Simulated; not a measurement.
# CeIn$_{3}$: what the fields show

The calculation's input:

```
crystal:
  lattice:
    - [4.6273438502, 0.0, 0.0]
    - [0.0, 4.6273438502, 0.0]
    - [0.0, 0.0, 4.6273438502]
  atoms:
    - { symbol: Ce, position: [0.0, 0.0, 0.0], spin: 1.0 }
    - { symbol: In, position: [0.5, 0.5, 0.0] }
    - { symbol: In, position: [0.5, 0.0, 0.5] }
    - { symbol: In, position: [0.0, 0.5, 0.5] }
hamiltonian:
  xc: pbe
  pseudopotentials: { kind: paw }
magnetization:
  spin_polarized: true
kpoints:
  mp_grid: { grid: [6, 6, 6] }
scf:
  occupations: { method: fermi_dirac, width: 0.05 }
output:
  forces: true
  stress: true
  eigenvalues: true
  write_density: true
  write_potential: true
  elf: true
  volumetric_format: npy
```

Run with:

```sh
dft run input.yaml --threads 2 --pin off --max-ram 5120MiB --backend cpu --events-out ev --progress --plain --runs-dir out
```

Below, planes, directions and counts refer to the conventional cell (a = 4.63 Å, b = 4.63 Å, c = 4.63 Å, α = 90.00°, β = 90.00°, γ = 90.00°).

Space group Pm-3m; computed pressure about 4 GPa in this cell; the SCF solution may not be the lowest one; no Hubbard U on the f states and no spin–orbit coupling; spin-polarised.

Method: Kohn-Sham DFT of a periodic cell, PBE, built-in PAW.

Core electrons are frozen (PAW), and the valence fields are smoothed inside the atomic spheres.

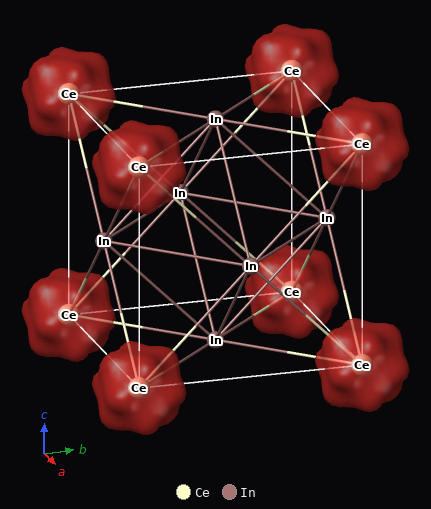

Figure 1. Isosurfaces of the magnetisation density (up minus down) at +0.04 (red) and −0.04 e/Å³ (blue), seen at an oblique angle. Sticks mark near contacts.

**Where is the spin, and how is it ordered?**

The spin density sits on Ce: +0.7 μB in one cell of 4 atoms: parallel moments, as they must be, since the calculation's own cell holds one magnetic site. The cell of the calculation (4 atoms) carries 0.7 μB of net spin moment. Only one sign reaches the isovalue.

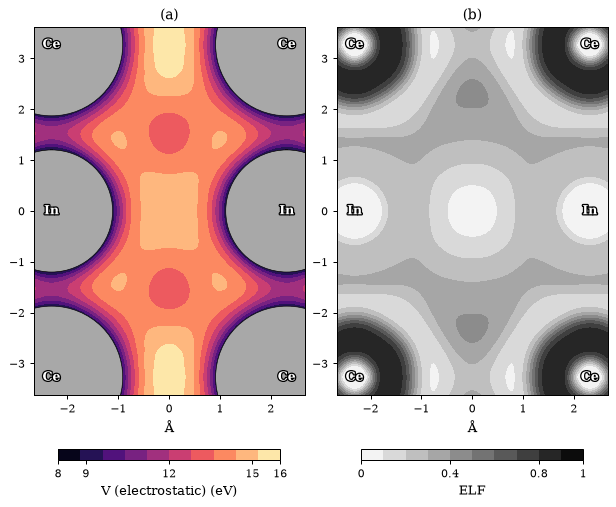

Figure 2. (a) electrostatic potential energy of an electron; (b) electron localisation function on the (101) plane of the conventional cell. Grey discs cover the atomic cores in the potential map.

**Describe what can be read from this map.**

Atoms in the plane: Ce and In.
Ce–In (3.27 Å): the ELF is about 0.20 at the midpoint: no shared electron pair shows on this line.
The features right at Ce lie inside the PAW spheres, where the map follows smoothed inner orbitals and isn't to be read closely.
Outside the cores the potential energy rises away from the atoms and is highest about 2.3 Å from the nearest atoms; its zero is arbitrary.
